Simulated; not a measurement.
# Which axis? Three views of ScFeGe

ScFeGe (space group P6̄2m, No. 189); a = 6.553 Å and c = 3.467 Å. Cell and atoms were relaxed with PBEsol with D3(BJ) dispersion.

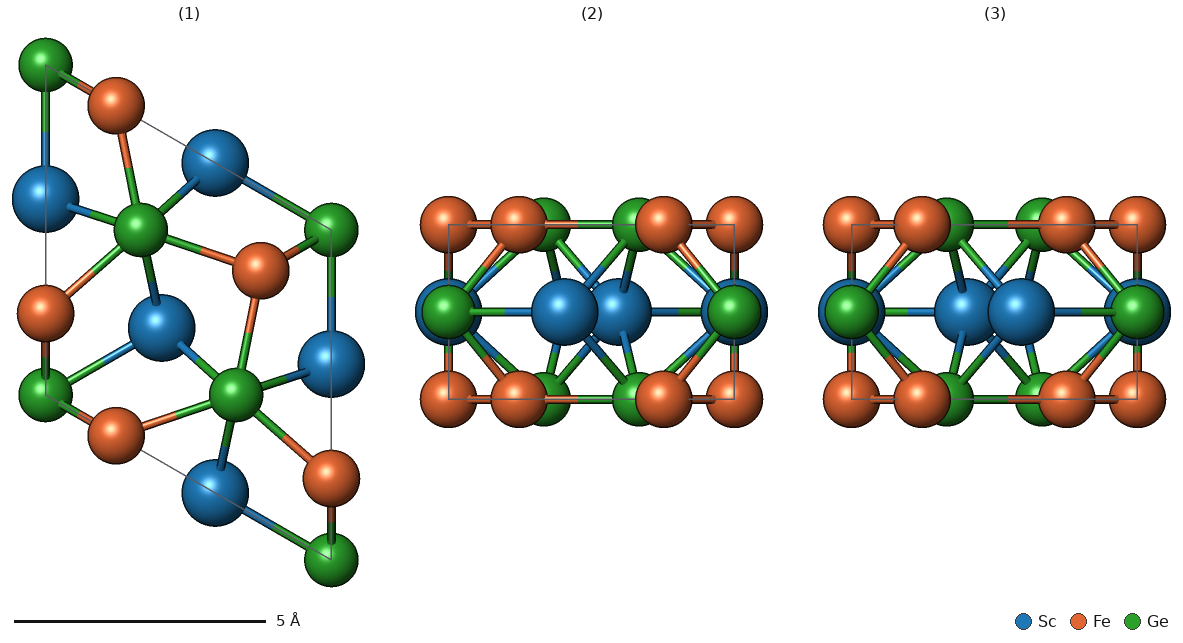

## Read from the plot

1. Which panel looks down c?

## Answers

1. Panel (1). Down c the outline of a hexagonal cell is a rhombus with angles of 60° and 120°, 6.55 Å on a side. The other two show rectangles of 5.67 by 3.47 Å, since a and b make an angle of 120° and so one of them is seen foreshortened.

Atoms that lie behind one another merge in such a view: the 23 balls drawn show at 16 places down a, 16 places down b and 16 places down c.

Run time: 5 min on 8 threads of Arm Neoverse V2, shared host (cell relaxation, PBEsol+D3(BJ), spin-polarised, ScFeGe, 9 atoms, k-mesh 6×6×6, cutoff 420 eV).
